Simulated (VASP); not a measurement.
# Density of states of ZnO

Zincite (ZnO), hexagonal, space group P6₃mc (No. 186), with a = 3.289 Å and c = 5.302 Å. A PBE calculation by VASP (12 × 12 × 6 k-points). The cell was relaxed with PBE. Zero is the top of the valence band.

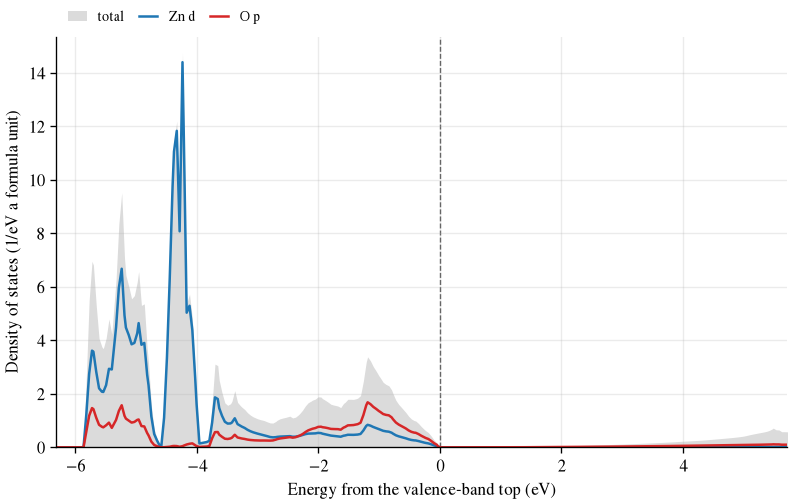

On the mesh of the run the filled and the empty states are 0.72 eV apart. From about −5.8 eV up to zero the filled states follow one another without a break and hold 16 electrons a formula unit; taken together they are mostly Zn d (about 60 %), then O p (20 %). The uppermost eV alone is mostly O p (about 55 %), then Zn d (25 %). The run's other 2 electrons a formula unit lie deeper. PBE as a rule gives too small a gap, so the measured one is probably larger. Just above the gap the states are so sparse that the curve seems empty up to about 2.6 eV. The curves by orbital and the shares of the total count only what lies inside spheres round the atoms; the rest lies between them.

Measured cost: 51 s on 4 MPI ranks of AMD EPYC 7R43 (Zen 3), shared host (VASP, SCF and DOS, PBE, ZnO, 4 atoms, k-mesh 12×12×6, cutoff 520 eV).
